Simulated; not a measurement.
# CH₄GaNOS: a spread of methods and bases

Aim: run CH₄GaNOS under a spread of inputs, and see what each costs and gives.

Method: the settings change from run to run; program: unnamed code, Gaussian basis.

### 1 The relaxed structure

The structure was relaxed beforehand with PBE0-D4 in a triple-zeta def2 set.

9 atoms, charge 0, spin multiplicity 1.

Atoms are counted from 1 here; the program's logs count them from 0.

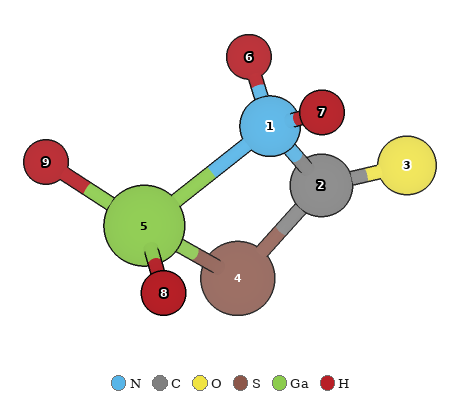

The structure; nitrogen blue, carbon grey, oxygen yellow, sulfur brown, gallium green, hydrogen red; atoms are numbered from 1 in the order of the file.

### 2 PBEsol/6-31G

Set apart from the defaults: high accuracy.

Input file in.yaml:

```yaml
crystal:
  periodic: [false, false, false]
  atoms:
    - {symbol: N, position_ang: [0.761423, 0.282165, 0.150601]}
    - {symbol: C, position_ang: [0.582572, -0.475202, -1.131266]}
    - {symbol: O, position_ang: [1.531009, -0.806169, -1.773098]}
    - {symbol: S, position_ang: [-1.106619, -0.737330, -1.392117]}
    - {symbol: Ga, position_ang: [-1.232993, 0.088406, 0.788752]}
    - {symbol: H, position_ang: [0.992232, 1.246072, -0.081452]}
    - {symbol: H, position_ang: [1.558933, -0.100816, 0.653565]}
    - {symbol: H, position_ang: [-1.268558, -1.030334, 1.877804]}
    - {symbol: H, position_ang: [-1.817999, 1.533208, 0.907202]}
basis:
  gaussian: {orbitals: 6-31G}
hamiltonian: {xc: {name: PBEsol}}
accuracy: high
output: {forces: true}
```

Run with:

```
> dft run in.yaml --threads 4 --pin off --events-out ev --progress --plain --max-ram 10444MiB
```

Standard output (excerpt; [...] marks lines left out):

```text
Functional definition: PBEsol
  name "PBEsol"
  cite "Perdew et al., Phys. Rev. Lett. 100, 136406 (2008) doi:10.1103/PhysRevLett.100.136406"
  cite "Perdew, Burke & Ernzerhof, Phys. Rev. Lett. 77, 3865 (1996) doi:10.1103/PhysRevLett.77.3865"
  parent pbesol
[...]
1762 factors; integrals over basis functions are off by at most 1.1e-8 eV
[...]
mean field -67750.29965400 eV, -2489.7775894819 hartree, gradient 3.5e-8 eV, S^2 0.000000; 0 other end points of the search recorded, 0 dependent functions left out
[...]
reference -67750.29965852 eV, -2489.7775896482 hartree; 36, 36 occupied and 41, 41 virtual orbitals, 1762 factors
Total energy: -67750.29965852 eV, -2489.7775896482 hartree
Atom 0 at     0.761423     0.282165     0.150601 Å, force    -0.590241     0.067439     0.334560 eV/Å
Atom 1 at     0.582572    -0.475202    -1.131266 Å, force    -1.280541     0.669389     1.425841 eV/Å
Atom 2 at     1.531009    -0.806169    -1.773098 Å, force     2.766518    -0.985402    -1.952071 eV/Å
Atom 3 at    -1.106619    -0.737330    -1.392117 Å, force    -1.669473    -0.478643    -0.833438 eV/Å
Atom 4 at    -1.232993     0.088406     0.788752 Å, force     0.364421     0.256891     0.539710 eV/Å
Atom 5 at     0.992232     1.246072    -0.081452 Å, force     0.012655     0.827516    -0.026458 eV/Å
Atom 6 at     1.558933    -0.100816     0.653565 Å, force     0.421300    -0.344667     0.570056 eV/Å
Atom 7 at    -1.268558    -1.030334     1.877804 Å, force    -0.019011     0.012707    -0.040675 eV/Å
Atom 8 at    -1.817999     1.533208     0.907202 Å, force    -0.005628    -0.025230    -0.017526 eV/Å
Dipole moment:     0.392300     0.468750     0.559990 e Å
```

Run time: 1.9 s. Hardware: 4 threads of INTEL XEON PLATINUM 8581C at 2.30GHz, shared host.

Largest force 3.526 eV/Å, dipole 3.98 D.

### 3 PBE0/def2-mTZVP

Set apart from the defaults: unrestricted orbitals, density fitting with cc-pVTZ-jkfit, a point charge of -1.00 e beside it, D3(BJ) with three-body dispersion, high accuracy.

in.yaml, as its differences from that of step 2:

```diff
@@ -13,5 +13,5 @@
 basis:
-  gaussian: {orbitals: 6-31G}
-hamiltonian: {xc: {name: PBEsol}}
+  gaussian: {orbitals: def2-mTZVP, fitting: {mean_field: cc-pVTZ-jkfit}, point_charges: [{charge: -1.00, position_ang: [5.928, -0.842, -0.302]}]}
+magnetization: {spin_polarized: true, initial_magnetization: 0}
+hamiltonian: {xc: {name: PBE0}, dispersion: d3bjatm}
 accuracy: high
-output: {forces: true}
```

Launched as before.

Standard output:

```text
Functional definition: PBE0
  name "PBE0"
  cite "Adamo & Barone, J. Chem. Phys. 110, 6158 (1999) doi:10.1063/1.478522"
  cite "Perdew, Burke & Ernzerhof, Phys. Rev. Lett. 77, 3865 (1996) doi:10.1103/PhysRevLett.77.3865"
  parent pbe
  parameter a = 0.25
  parameter kappa = 0.804
  parameter beta = 0.06672455060314922
  exchange = (1 - a)*pbe_x(kappa = kappa, mu = beta*pi^2/3) + a*exact_x
  correlation = pbe_c(beta = beta)
685 factors; integrals over basis functions are off by at most 1.7e-1 eV
mean field evaluation 1: about -67833.5730 eV, gradient 4.3e1 eV
mean field evaluation 2: about -67819.6367 eV, gradient 7.3e1 eV
mean field evaluation 4: about -67839.5922 eV, gradient 5.2e0 eV
mean field evaluation 8: about -67839.6821 eV, gradient 1.4e-1 eV
mean field evaluation 16: about -67839.6822 eV, gradient 6.4e-6 eV
mean field -67839.68223235 eV, -2493.0623386505 hartree, gradient 2.4e-8 eV, S^2 0.000000; 0 other end points of the search recorded, 0 dependent functions left out
reference -67839.68223508 eV, -2493.0623387511 hartree; 36, 36 occupied and 96, 96 virtual orbitals, 685 factors
Total energy: -67839.88712826 eV, -2493.0698684365 hartree
```

Wall time 2.5 s (4 threads of INTEL XEON PLATINUM 8581C at 2.30GHz, shared host); peak memory 0.44 GiB.

⟨S²⟩ 0.000.

### 4 r2SCAN0/STO-3G

Set apart from the defaults: atoms shaken by 0.08 Å, D4 dispersion.

Input file in.yaml:

```yaml
crystal:
  periodic: [false, false, false]
  atoms:
    - {symbol: N, position_ang: [0.750441, 0.328606, 0.135999]}
    - {symbol: C, position_ang: [0.608360, -0.454324, -1.232780]}
    - {symbol: O, position_ang: [1.495852, -0.810959, -1.751175]}
    - {symbol: S, position_ang: [-1.199878, -0.649184, -1.504899]}
    - {symbol: Ga, position_ang: [-1.226301, -0.070570, 0.815548]}
    - {symbol: H, position_ang: [1.044771, 1.206919, -0.030914]}
    - {symbol: H, position_ang: [1.822198, -0.092076, 0.654998]}
    - {symbol: H, position_ang: [-1.355899, -1.003947, 1.890820]}
    - {symbol: H, position_ang: [-1.774042, 1.566421, 0.874626]}
basis:
  gaussian: {orbitals: STO-3G}
hamiltonian: {xc: {name: r2SCAN0}, dispersion: d4}
output: {forces: true}
```

Same command.

Standard output (excerpt; [...] marks lines left out):

```text
Functional definition: r2SCAN0
  name "r2SCAN0"
  cite "Bursch, Neugebauer, Ehlert & Grimme, J. Chem. Phys. 156, 134105 (2022) doi:10.1063/5.0086040"
  cite "Furness, Kaplan, Ning, Perdew & Sun, J. Phys. Chem. Lett. 11, 8208 (2020) doi:10.1021/acs.jpclett.0c02405"
  cite "Furness, Kaplan, Ning, Perdew & Sun, J. Phys. Chem. Lett. 11, 9248 (2020) doi:10.1021/acs.jpclett.0c03077"
  parent r2scan
[...]
550 factors; integrals over basis functions are off by at most 8.0e-5 eV
[...]
mean field -67054.22851786 eV, -2464.1974470429 hartree, gradient 1.5e-5 eV, S^2 0.000000; 0 other end points of the search recorded, 0 dependent functions left out
[...]
reference -67054.22852247 eV, -2464.1974472123 hartree; 36, 36 occupied and 10, 10 virtual orbitals, 550 factors
Total energy: -67054.29854093 eV, -2464.2000203432 hartree
Atom 0 at     0.750441     0.328606     0.135999 Å, force     1.230703    -9.228473     4.953331 eV/Å
Atom 1 at     0.608360    -0.454324    -1.232780 Å, force   -18.685273     6.202475     8.737859 eV/Å
Atom 2 at     1.495852    -0.810959    -1.751175 Å, force    17.098913    -6.813688   -10.183799 eV/Å
Atom 3 at    -1.199878    -0.649184    -1.504899 Å, force     2.078768     0.842647     2.635749 eV/Å
Atom 4 at    -1.226301    -0.070570     0.815548 Å, force    -0.084172     1.804745    -0.141913 eV/Å
Atom 5 at     1.044771     1.206919    -0.030914 Å, force     1.489296     7.253927    -1.482477 eV/Å
Atom 6 at     1.822198    -0.092076     0.654998 Å, force    -5.171908     1.533194    -2.008574 eV/Å
Atom 7 at    -1.355899    -1.003947     1.890820 Å, force     0.674249     1.894508    -2.281965 eV/Å
Atom 8 at    -1.774042     1.566421     0.874626 Å, force     1.369424    -3.489336    -0.228211 eV/Å
Dipole moment:     0.721640     0.256978     0.016236 e Å
```

Wall time 0.8 s (4 threads of INTEL XEON PLATINUM 8581C at 2.30GHz, shared host).

Largest force 21.540 eV/Å, dipole 3.68 D.

### 5 PBE/def2-SVPD

This run has D4 dispersion, the search for lower states set to off.

Input file in.yaml:

```yaml
crystal:
  periodic: [false, false, false]
  atoms:
    - {symbol: N, position_ang: [0.761423, 0.282165, 0.150601]}
    - {symbol: C, position_ang: [0.582572, -0.475202, -1.131266]}
    - {symbol: O, position_ang: [1.531009, -0.806169, -1.773098]}
    - {symbol: S, position_ang: [-1.106619, -0.737330, -1.392117]}
    - {symbol: Ga, position_ang: [-1.232993, 0.088406, 0.788752]}
    - {symbol: H, position_ang: [0.992232, 1.246072, -0.081452]}
    - {symbol: H, position_ang: [1.558933, -0.100816, 0.653565]}
    - {symbol: H, position_ang: [-1.268558, -1.030334, 1.877804]}
    - {symbol: H, position_ang: [-1.817999, 1.533208, 0.907202]}
basis:
  gaussian: {orbitals: def2-SVPD}
hamiltonian: {xc: {name: PBE}, dispersion: d4}
scf: {lower_state_search: off}
output: {forces: true}
```

Same command.

Standard output (excerpt; [...] marks lines left out):

```text
Functional definition: PBE
  name "PBE"
  cite "Perdew, Burke & Ernzerhof, Phys. Rev. Lett. 77, 3865 (1996) doi:10.1103/PhysRevLett.77.3865"
  parent pbe
[...]
1470 factors; their error is unknown
[...]
mean field -67822.95606143 eV, -2492.4476632067 hartree, gradient 1.4e-6 eV, S^2 0.000000; 0 other end points of the search recorded, 0 dependent functions left out
[...]
reference -67822.95611723 eV, -2492.4476652573 hartree; 36, 36 occupied and 124, 124 virtual orbitals, 1470 factors
Total energy: -67823.21251777 eV, -2492.4570878033 hartree
Atom 0 at     0.761423     0.282165     0.150601 Å, force    -0.293498    -0.028454     0.185042 eV/Å
Atom 1 at     0.582572    -0.475202    -1.131266 Å, force    -0.688745     0.319934     0.591896 eV/Å
Atom 2 at     1.531009    -0.806169    -1.773098 Å, force     1.296541    -0.485880    -0.943647 eV/Å
Atom 3 at    -1.106619    -0.737330    -1.392117 Å, force    -0.621559    -0.216498    -0.381530 eV/Å
Atom 4 at    -1.232993     0.088406     0.788752 Å, force    -0.182020     0.091185     0.304206 eV/Å
Atom 5 at     0.992232     1.246072    -0.081452 Å, force     0.114317     0.498574    -0.086942 eV/Å
Atom 6 at     1.558933    -0.100816     0.653565 Å, force     0.405964    -0.188447     0.283893 eV/Å
Atom 7 at    -1.268558    -1.030334     1.877804 Å, force     0.005282    -0.090231     0.058185 eV/Å
Atom 8 at    -1.817999     1.533208     0.907202 Å, force    -0.036281     0.099818    -0.011104 eV/Å
Dipole moment:     0.256592     0.402985     0.490139 e Å
Checks for a lower state left out: stability, starts, cluster_reference, orbital_swaps, neighbouring_geometries, increment
```

Wall time 0.8 s (4 threads of INTEL XEON PLATINUM 8581C at 2.30GHz, shared host).

Largest force 1.676 eV/Å, dipole 3.29 D.

### 6 r2SCANh/x2c-TZVPPall

This run has D3(BJ) with three-body dispersion, high accuracy.

in.yaml, as its differences from that of step 5:

```diff
@@ -13,5 +13,5 @@
 basis:
-  gaussian: {orbitals: def2-SVPD}
-hamiltonian: {xc: {name: PBE}, dispersion: d4}
-scf: {lower_state_search: off}
+  gaussian: {orbitals: x2c-TZVPPall}
+hamiltonian: {xc: {name: r2SCANh}, dispersion: d3bjatm}
+accuracy: high
 output: {forces: true}
```

The command is unchanged.

Standard output (excerpt; [...] marks lines left out):

```text
Functional definition: r2SCANh
  name "r2SCANh"
  cite "Bursch, Neugebauer, Ehlert & Grimme, J. Chem. Phys. 156, 134105 (2022) doi:10.1063/5.0086040"
  cite "Furness, Kaplan, Ning, Perdew & Sun, J. Phys. Chem. Lett. 11, 8208 (2020) doi:10.1021/acs.jpclett.0c02405"
  cite "Furness, Kaplan, Ning, Perdew & Sun, J. Phys. Chem. Lett. 11, 9248 (2020) doi:10.1021/acs.jpclett.0c03077"
  parent r2scan
[...]
4116 factors; integrals over basis functions are off by at most 1.8e-8 eV
[...]
mean field -68401.34168968 eV, -2513.7029430011 hartree, gradient 2.0e-8 eV, S^2 0.000000; 0 other end points of the search recorded, 0 dependent functions left out
[...]
reference -68401.34169045 eV, -2513.7029430293 hartree; 36, 36 occupied and 203, 203 virtual orbitals, 4116 factors
Total energy: -68401.40843583 eV, -2513.7053958768 hartree
Relativity: scalar
Atom 0 at     0.761423     0.282165     0.150601 Å, force     0.005065     0.112148     0.201143 eV/Å
Atom 1 at     0.582572    -0.475202    -1.131266 Å, force    -0.045847    -0.044961    -0.075304 eV/Å
Atom 2 at     1.531009    -0.806169    -1.773098 Å, force     0.064049    -0.024134    -0.044129 eV/Å
Atom 3 at    -1.106619    -0.737330    -1.392117 Å, force    -0.060419     0.014319     0.063790 eV/Å
Atom 4 at    -1.232993     0.088406     0.788752 Å, force    -0.046677     0.044186     0.124701 eV/Å
Atom 5 at     0.992232     1.246072    -0.081452 Å, force    -0.001896    -0.086441     0.027309 eV/Å
Atom 6 at     1.558933    -0.100816     0.653565 Å, force    -0.047204     0.049874    -0.051704 eV/Å
Atom 7 at    -1.268558    -1.030334     1.877804 Å, force     0.016987     0.204944    -0.214775 eV/Å
Atom 8 at    -1.817999     1.533208     0.907202 Å, force     0.115942    -0.269935    -0.031032 eV/Å
Dipole moment:     0.259479     0.416755     0.507857 e Å
```

Wall time 14 s (4 threads of INTEL XEON PLATINUM 8581C at 2.30GHz, shared host); peak memory 1.8 GiB.

Largest force 0.297 eV/Å, dipole 3.39 D.

[end of part 1 of 2]

Hardware for the timed runs behind this: 4 threads of Intel Xeon Platinum 8581C. The machines were shared with other jobs. The program was a development build.
